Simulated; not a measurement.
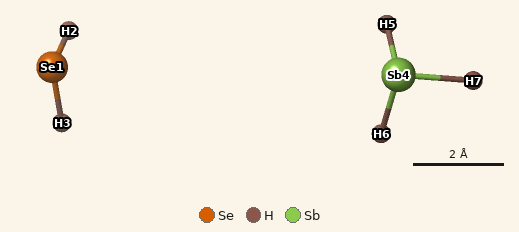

Figure 1. The structure (ball-and-stick view, seen at a tilt; atoms are numbered from 1 in the order of the input). Sticks mark near contacts. Bond lengths as drawn: H–Sb 1.71 Å and H–Se 1.47 Å.

## Run report: SbH5Se, single-point calculation

- system: SbH5Se, SMILES [SeH2].[SbH3]
- method: RKS PBE0-D4/def2-TZVPPD

The geometry: rigid move from PBE0-D4/def2-TZVP.

The input:
```yaml
crystal:
  periodic: [false, false, false]
  atoms:
    - {symbol: Se, position_ang: [0.419401, 0.538297, -2.342727]}
    - {symbol: H, position_ang: [0.846263, -0.852767, -2.158080]}
    - {symbol: H, position_ang: [-0.991843, 0.140165, -2.304433]}
    - {symbol: Sb, position_ang: [0.054404, 0.798319, 5.491626]}
    - {symbol: H, position_ang: [0.805182, -0.670466, 5.052328]}
    - {symbol: H, position_ang: [-1.451003, 0.264453, 4.889011]}
    - {symbol: H, position_ang: [-0.313203, 0.183746, 7.049531]}
basis:
  gaussian: {orbitals: "def2-TZVPPD.json"}
hamiltonian: {xc: pbe0, dispersion: d4}
output: {orbitals: {seedname: orbitals}}
```

Hardware: 4 threads of Arm Neoverse V1, 23 GiB of memory available, shared host.

Launch command:
```bash
dft run in.yaml --threads 4 --pin off --events-out ev --progress --plain --max-ram 9574MiB
```

Log:
```
Functional definition: PBE0
  name "PBE0"
  cite "Adamo & Barone, J. Chem. Phys. 110, 6158 (1999) doi:10.1063/1.478522"
  cite "Perdew, Burke & Ernzerhof, Phys. Rev. Lett. 77, 3865 (1996) doi:10.1103/PhysRevLett.77.3865"
  parent pbe
  parameter a = 0.25
  parameter kappa = 0.804
  parameter beta = 0.06672455060314922
  exchange = (1 - a)*pbe_x(kappa = kappa, mu = beta*pi^2/3) + a*exact_x
  correlation = pbe_c(beta = beta)
1231 factors; their error is unknown
mean field evaluation 1: about -71959.4913 eV, gradient 1.2e1 eV
mean field evaluation 2: about -71959.7308 eV, gradient 8.1e0 eV
mean field evaluation 4: about -71959.8924 eV, gradient 2.6e-1 eV
mean field evaluation 8: about -71960.3512 eV, gradient 6.5e-1 eV
mean field evaluation 16: about -71960.3516 eV, gradient 2.2e-5 eV
mean field -71960.35157258 eV, -2644.4941438143 hartree, gradient 2.2e-5 eV, S^2 0.000000; 0 other end points of the search recorded, 0 dependent functions left out
reference -71960.35162447 eV, -2644.4941457209 hartree; 31, 31 occupied and 167, 167 virtual orbitals, 1231 factors
Total energy: -71960.40121066 eV, -2644.4959679798 hartree
```

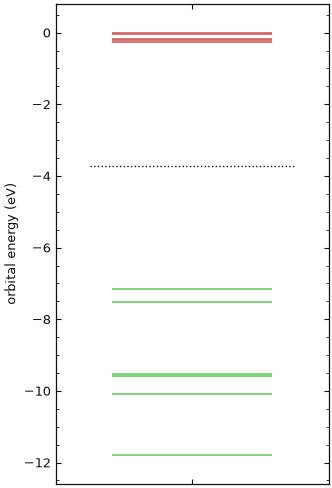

Figure 2. Orbital energies near the frontier; the dotted line parts filled from empty levels, and levels within 0.02 eV of each other stand side by side. Highest filled −7.16 eV, lowest empty −0.27 eV, 6.89 eV apart.

Summary:

| quantity | value |
| --- | --- |
| outcome | converged |
| total energy | −71960.4012 eV |
| mean-field energy | −71960.3516 eV |
| dispersion energy | −0.0496 eV |
| SCF solution under orbital rotations | stable |
| HOMO | −7.16 eV |
| LUMO | −0.27 eV |
| wall time | 2 s (CPU time 7.3 s) |
| peak memory | 0.42 GiB |
